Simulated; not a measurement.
Single-point calculation, with input and output: Li₁₆S₇ (charge +2)

- system: Li₁₆S₇ (defect cell, 23 atoms in the cell, total charge +2)
- method: DFT PBEsol, scalar-relativistic, plane waves, PAW, no spin polarisation

The structure derives from an entry of the Crystallography Open Database. It belongs to a series of runs on one base structure; here: half-way along the straight path, unrelaxed. Figures and captions count atoms from 1; the log counts them from 0 in places.

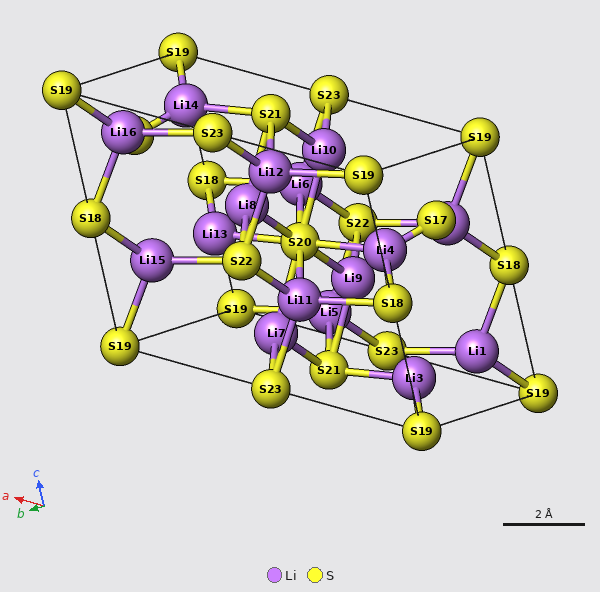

Fig. 1: The input geometry (ball-and-stick view of the cell of the calculation, seen at an oblique angle; atoms are numbered from 1 in the order of the input).

Key numbers:

- outcome: converged
- electrons treated: 88
- free energy: −9471.3815 eV
- Fermi energy: 3.171 eV
- gap on the k-point mesh: 1.22 eV
- pressure: 10.85 GPa
- largest force (length of the vector): 10.697 eV/Å
- hardware: 4 threads of Arm Neoverse V1, 24 GiB of memory available, shared host
- wall time: 13 s (CPU time 53 s)
- peak memory: 1.1 GiB

Input file:
```yaml
crystal:
  lattice:
    - [0.0, 5.6541569289, 5.6541569289]
    - [5.6541569289, 0.0, 5.6541569289]
    - [5.6541569289, 5.6541569289, 0.0]
  atoms:
    - { symbol: Li, position: [0.141007191, 0.0959704441, 0.1315111825] }
    - { symbol: Li, position: [0.1410071496, 0.0959704382, 0.6315112061] }
    - { symbol: Li, position: [0.1427703766, 0.6427703766, 0.1072296087] }
    - { symbol: Li, position: [0.1427703766, 0.6427703766, 0.6072296381] }
    - { symbol: Li, position: [0.620252012, 0.120252012, 0.1297479555] }
    - { symbol: Li, position: [0.620252012, 0.120252012, 0.6297480205] }
    - { symbol: Li, position: [0.5959704441, 0.641007191, 0.1315111825] }
    - { symbol: Li, position: [0.5959704382, 0.6410071496, 0.6315112061] }
    - { symbol: Li, position: [0.4040295618, 0.3589928504, 0.3684887939] }
    - { symbol: Li, position: [0.4040295559, 0.358992809, 0.8684888175] }
    - { symbol: Li, position: [0.379747988, 0.879747988, 0.3702519795] }
    - { symbol: Li, position: [0.379747988, 0.879747988, 0.8702520445] }
    - { symbol: Li, position: [0.8572296234, 0.3572296234, 0.3927703619] }
    - { symbol: Li, position: [0.8572296234, 0.3572296234, 0.8927703913] }
    - { symbol: Li, position: [0.8589928504, 0.9040295618, 0.3684887939] }
    - { symbol: Li, position: [0.858992809, 0.9040295559, 0.8684888175] }
    - { symbol: S, position: [0.0, 0.5, -0.25] }
    - { symbol: S, position: [0.0, 0.0, 0.5] }
    - { symbol: S, position: [0.0, 0.0, 0.0] }
    - { symbol: S, position: [0.5, 0.5, 0.5] }
    - { symbol: S, position: [0.5, 0.5, 0.0] }
    - { symbol: S, position: [0.5, 0.0, 0.5] }
    - { symbol: S, position: [0.5, 0.0, 0.0] }
total_charge: 2
basis:
  ecutwfc: 420
kpoints:
  mp_grid: { grid: [4, 4, 4] }
hamiltonian:
  xc: pbesol
scf:
  occupations: { method: gaussian, width: 0.05 }
output:
  forces: true
  stress: true
  eigenvalues: true
  write_density: true
  write_potential: true
  elf: true
  volumetric_format: npy
```

Command:
```bash
dft run input.yaml --threads 4 --pin off --max-ram 9216MiB --backend cpu --events-out ev --progress --plain --runs-dir out
```

The program's output:
```
Engine: dft, aarch64-unknown-linux-gnu
Pseudopotentials: kind: paw
Pseudopotential: Li, paw, valence charge 3, recommended cutoff 420 eV (normal), Li.paw
Pseudopotential: S, paw, valence charge 6, recommended cutoff 420 eV (normal), S.paw
Functional definition: PBEsol
  exchange = pbesol_x
  correlation = pbesol_c
Crystal: 23 atoms, lattice volume = 361.521 Å³
Basis set: ecut = 420 eV, 7119 PW (Γ), exchange–correlation on 108×108×108 points (8 copies of the dense FFT grid, shifted against one another)
Bands: 67, of which v1, the nominal top of the filled ones, is band 44 counted from 1 (43 counted from 0)
Symmetry: 8 space group operations
Space group: Immm (ITA 71), of the structure as read, at distance tolerance 7.1e-5 Å
k-points: 18 of 64
Non-local potential: Li, projectors of the file, l = 0: 3, l = 1: 2, l = 2: 1
Non-local potential: S, projectors of the file, l = 0: 2, l = 1: 2, l = 2: 2
PAW form: soft (Blöchl's): semilocal exchange-correlation on the pseudo side does not see the compensation charge
PAW frozen core: S, regenerated for the run's functional, and the local potential with it (the file was generated under x = pbe(κ = 0.804, μ = 0.2195149727645171), c = pbe(β = 0.06672455060314922))
PAW one-centre angular grid: Li, 110 points (default); XC on 64 Gauss nodes
PAW one-centre angular grid: S, 110 points (default); XC on 64 Gauss nodes
Initial density: superposition of atomic densities (neutral atoms scaled as one to the charged cell's electrons: chi_scale 0, normalization atom), corrected by the library's trained network
Initial wavefunctions: pseudopotential atomic-orbital guess
Functional: x = pbesol(κ = 0.804, μ = 0.12345679012345678), c = pbesol(β = 0.046)
SCF iter   1: F=—  HF=-9472.556087 eV  |F-HF|=—  |Δ(HF+E_count)|=         —  Δρ=1.67e-2  dr2=3.16e0  ethr=1.77e-3  ⟨swp⟩=7.8  Hψ=6202  notcnv=0  defer=115
preconditioner: auto → Resta (q_TF=auto, 2.156 Å⁻¹)  ε∞=3.1  [insulator: Δε(μ)=2.084 eV  Ē_g=10.033 eV  σ=0.050 eV  W_gap=1.00  n_scr=58 (ndim 8)  ℏωp=14.6 eV  f_vac=0.000  D(μ)=0.00/eV (n_scr^D=0)  ε∞_Penn≈3.1]
SCF iter   2: F=—  HF=-9471.756600 eV  |F-HF|=—  |Δ(HF+E_count)|=   7.99e-1  Δρ=8.78e-3  dr2=1.01e0  ethr=1.77e-3  ⟨swp⟩=2.1  Hψ=1577  notcnv=0  defer=321
SCF iter   3: F=—  HF=-9471.399645 eV  |F-HF|=—  |Δ(HF+E_count)|=   3.57e-1  Δρ=2.76e-3  dr2=1.03e-1  ethr=1.14e-3  ⟨swp⟩=2.8  Hψ=1290  notcnv=0  defer=322
SCF iter   4: F=—  HF=-9471.380808 eV  |F-HF|=—  |Δ(HF+E_count)|=   1.88e-2  Δρ=9.16e-4  dr2=5.47e-3  ethr=1.16e-4  ⟨swp⟩=2.7  Hψ=1932  notcnv=0  defer=306
SCF iter   5: F=—  HF=-9471.381511 eV  |F-HF|=—  |Δ(HF+E_count)|=   7.03e-4  Δρ=3.74e-4  dr2=9.62e-4  ethr=6.22e-6  ⟨swp⟩=2.0  Hψ=1312  notcnv=0  defer=306
SCF iter   6: F=—  HF=-9471.381643 eV  |F-HF|=—  |Δ(HF+E_count)|=   1.32e-4  Δρ=7.49e-5  dr2=3.69e-5  ethr=1.09e-6  ⟨swp⟩=2.0  Hψ=1296  notcnv=0  defer=306
SCF iter   7: F=—  HF=-9471.381546 eV  |F-HF|=—  |Δ(HF+E_count)|=   9.69e-5  Δρ=2.09e-5  dr2=3.17e-6  ethr=4.19e-8  ⟨swp⟩=2.2  Hψ=1822  notcnv=0  defer=306
SCF iter   8: F=—  HF=-9471.381547 eV  |F-HF|=—  |Δ(HF+E_count)|=   1.19e-6  Δρ=5.84e-6  dr2=2.55e-7  ethr=3.60e-9  ⟨swp⟩=2.0  Hψ=1370  notcnv=0  defer=306
SCF iter   9: F=-9471.381548 eV  HF=-9471.381548 eV  |F-HF|=7.26e-9  |Δ(HF+E_count)|=   1.16e-7  Δρ=2.10e-6  dr2=2.68e-8  ethr=1.14e-10  ⟨swp⟩=18.2  Hψ=9235  notcnv=0
SCF 1 converged in 9 iterations: F = -9471.381548 eV  dr2 = 2.68e-8
  greatest PAW one-centre occupation: 1.001 electrons in one spin orbital (limit 2), on the Li atom at site 13 (counted from 0), in its partial waves of l = 0
```

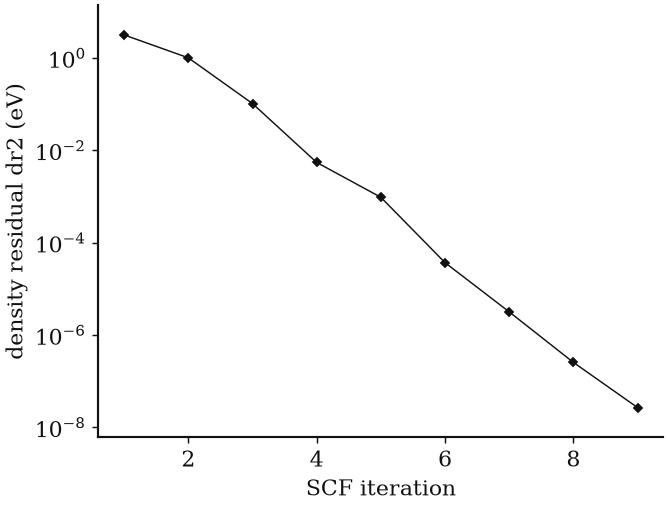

Fig. 2: Convergence of the self-consistent field: density residual dr2 against the SCF iteration. The residual falls at every step.

```
SCF converged after 9 iterations
Free energy (F): -9471.381548 eV
Harris-Foulkes:  -9471.381548 eV  (|F-HF|=7.26e-9)
Internal energy: -9471.381548 eV  (E = F + TS)
E sigma→0 (E₀):  -9471.381548 eV
Fermi energy:    3.170666 eV
--- Per-component energies (eV) ---
  E_band       = -1417.034022
  E_kinetic    = 1109.272828
  E_local      = -3246.931398  (includes V_loc(G=0)·N_el)
  E_nonlocal   = -328.187406
  E_hartree    = 1050.702329
  E_xc         = -840.741654
  E_vxc        = -829.566459  (∫ρ·V_xc dr)
  E_paw        = -4404.247833  (= ΣΔE_a)
  E_vpaw       = -223.024838  (= ΣTr[D̂ρ^β])
  E_aug_tail   = 0.000269  (compensation charges beyond the density's cutoff)
  E_ewald      = -2811.682329
  E_core_change = 0.433645  (= ΣΔE_core)
  E_smearing   = -0.000000  (= −TS)
  E_closure    = -0.000000  (closes the sum)
  E_deformation_potential = 23.472988  (in the stress; not in F)
  Σ components = -9471.381548   (vs F -9471.381548, Δ=0.00e0)
--- Forces (eV/Å), atoms counted from 1 ---
  atom   1  Li    -0.12806721    -0.26002202     0.04480050
  atom   2  Li     0.26002202     0.12806721     0.04480050
  atom   3  Li     0.00000000    -0.00000000     0.38694150
  atom   4  Li     0.00000000    -0.00000000    10.69748278
  atom   5  Li     0.00000000    -0.00000000    -0.01636446
  atom   6  Li    -0.00000000     0.00000000    -0.09613408
  atom   7  Li    -0.26002202    -0.12806721     0.04480050
  atom   8  Li     0.12806721     0.26002202     0.04480050
  atom   9  Li     0.26002202     0.12806721    -0.04480050
  atom  10  Li    -0.12806721    -0.26002202    -0.04480050
  atom  11  Li     0.00000000    -0.00000000     0.01636446
  atom  12  Li    -0.00000000    -0.00000000     0.09613408
  atom  13  Li     0.00000000     0.00000000    -0.38694150
  atom  14  Li     0.00000000    -0.00000000   -10.69748278
  atom  15  Li     0.12806721     0.26002202    -0.04480050
  atom  16  Li    -0.26002202    -0.12806721    -0.04480050
  atom  17  S      0.00000000    -0.00000000     0.00000000
  atom  18  S      0.31051530    -0.31051530     0.73826101
  atom  19  S     -0.31051530     0.31051530    -0.73826101
  atom  20  S     -0.31051530     0.31051530     0.73826101
  atom  21  S      0.31051530    -0.31051530    -0.73826101
  atom  22  S     -0.06416921    -0.06416921     0.00000000
  atom  23  S      0.06416921     0.06416921     0.00000000
  max |Σ_I F_I| component: 1.89e-15 eV/Å
--- Stress (GPa, compression-positive) ---
        4.886753      -0.895542      -0.000000
       -0.895542       4.886753       0.000000
       -0.000000       0.000000      22.765965
  P = ⅓ Tr σ = 10.8465 GPa (108.465 kbar)
--- Band table (eV; the first three rows and the last of 18) ---
  k-point 0: bands = ["-42.6209", "-42.6193", "-41.5833", "-41.5813", "-41.5772", "-41.5771", "-41.5692", "-41.5689", "-41.5655", "-41.5639", "-41.2215", "-41.2094", "-41.2035", "-41.1914", "-40.4873", "-40.4756", "-8.9706", "-8.6882", "-8.6775", "-8.5719", "-8.5590", "-8.5553", "-7.5593", "-0.8620", "-0.7992", "-0.6026", "-0.5872", "-0.0035", "0.1635", "0.2330", "0.5148", "0.5705", "0.5778", "0.8050", "0.8394", "1.1741", "1.2018", "1.3046", "1.3363", "1.5472", "1.6740", "1.8004", "2.4877", "2.5071", "3.7790", "4.9978", "5.5635", "6.2048", "7.1417", "7.3194", "7.3943", "8.0945", "8.1509", "8.1944", "8.2228", "8.2582", "8.2987", "8.3786", "8.5213", "8.6232", "8.6282", "8.9126", "8.9315", "8.9607", "9.0231", "9.5530", "9.6064"]
  k-point 1: bands = ["-42.6209", "-42.6193", "-41.5826", "-41.5809", "-41.5784", "-41.5780", "-41.5684", "-41.5679", "-41.5659", "-41.5644", "-41.2215", "-41.2094", "-41.2035", "-41.1914", "-40.4873", "-40.4756", "-8.9268", "-8.7115", "-8.6717", "-8.5894", "-8.5698", "-8.5638", "-7.5593", "-0.7448", "-0.6409", "-0.4649", "-0.3953", "0.0311", "0.1479", "0.2382", "0.3482", "0.4195", "0.6677", "0.7511", "0.7816", "1.0997", "1.1012", "1.2523", "1.2573", "1.3208", "1.5355", "1.5627", "2.4233", "2.5304", "4.1082", "5.1107", "5.9863", "6.4207", "6.6799", "7.1091", "7.5355", "7.7851", "7.8418", "8.0160", "8.3677", "8.4214", "8.5849", "8.6019", "8.7620", "8.7807", "9.0236", "9.1576", "9.2770", "9.3383", "9.4564", "9.7680", "9.9672"]
  k-point 2: bands = ["-42.6209", "-42.6193", "-41.5807", "-41.5807", "-41.5796", "-41.5796", "-41.5670", "-41.5670", "-41.5660", "-41.5660", "-41.2215", "-41.2094", "-41.2035", "-41.1914", "-40.4873", "-40.4756", "-8.8211", "-8.8143", "-8.6318", "-8.6305", "-8.5732", "-8.5730", "-7.5592", "-0.5183", "-0.5024", "-0.2124", "-0.0913", "-0.0256", "0.0023", "0.1223", "0.3754", "0.5785", "0.5814", "0.5965", "0.6406", "0.7625", "0.8454", "1.2219", "1.2687", "1.3054", "1.3474", "1.3937", "2.3816", "2.5609", "4.7096", "4.9581", "6.2401", "6.2425", "6.6027", "7.2008", "7.2100", "7.8094", "7.9837", "7.9898", "8.0972", "8.8456", "8.8623", "8.9611", "9.1377", "9.1857", "9.4408", "9.7638", "9.8296", "9.8583", "10.0615", "10.1044", "10.2605"]
  k-point 17: bands = ["-42.6209", "-42.6193", "-41.5820", "-41.5818", "-41.5785", "-41.5767", "-41.5704", "-41.5686", "-41.5644", "-41.5642", "-41.2215", "-41.2093", "-41.2035", "-41.1914", "-40.4873", "-40.4756", "-8.8377", "-8.7005", "-8.6984", "-8.6967", "-8.5583", "-8.5551", "-7.5595", "-0.5908", "-0.4686", "-0.0801", "-0.0207", "0.0506", "0.0556", "0.2579", "0.2662", "0.5317", "0.5395", "0.5533", "0.5784", "0.7305", "1.0154", "1.0373", "1.2138", "1.2645", "1.3062", "1.4474", "2.3248", "2.4869", "4.3177", "4.9810", "6.0358", "6.4862", "7.1275", "7.4846", "7.5002", "8.0817", "8.2461", "8.2538", "8.3297", "8.3824", "8.7737", "8.8966", "8.9072", "9.1617", "9.2369", "9.6115", "9.7385", "9.7841", "9.9045", "9.9377", "9.9497"]
```

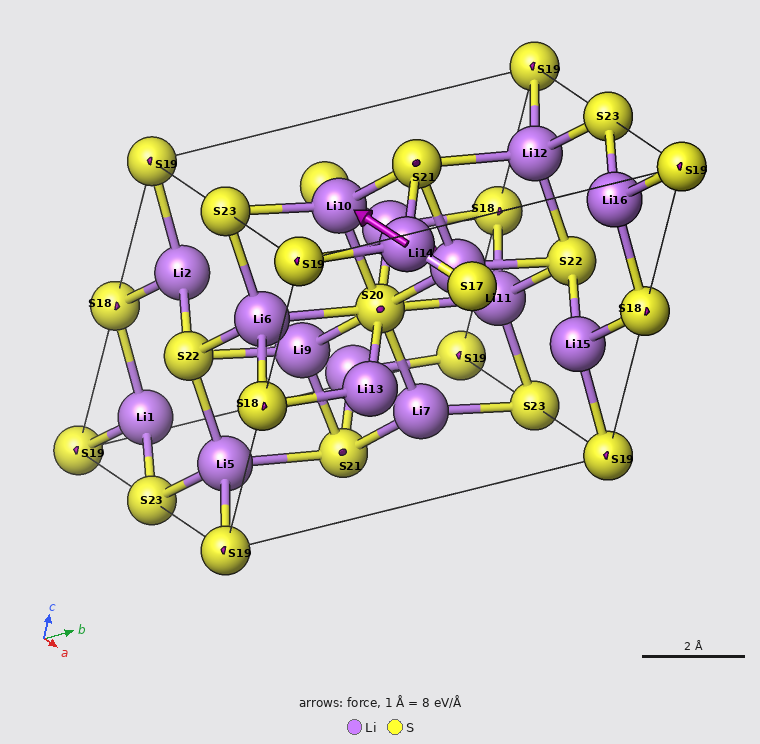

Fig. 3: Forces on the atoms as pink arrows (ball-and-stick view of the cell of the calculation, seen slightly off an axis; atoms are numbered from 1 in the order of the input); the smallest are left out. The largest act on Li4, Li14 (10.70 eV/Å). The geometry is not a stationary point of this energy.

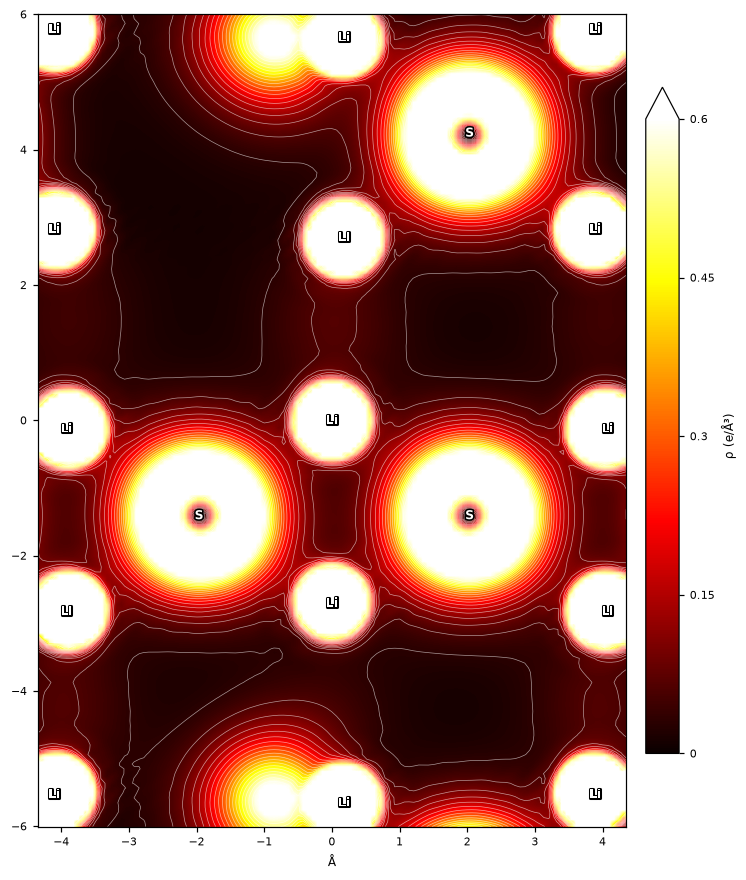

Fig. 4: Valence pseudo-density on the (101̄) plane of the calculation cell. The plane passes through Li and S nuclei. Away from the nuclei the density in this plane falls to 0.009 e/Å³ at its lowest. The fields are those of the smooth PAW valence density.

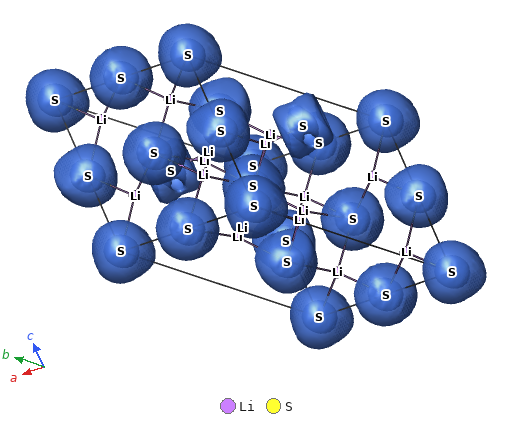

Fig. 5: Isosurface of the ELF at 0.8 (blue), seen at an oblique angle. Core shells and regions of very low density are left out. Sticks mark near contacts. The outline is the calculation cell. Along the contacts the grid gives the following. Li–S (1.61 Å): the ELF is about 0.85 at the midpoint.
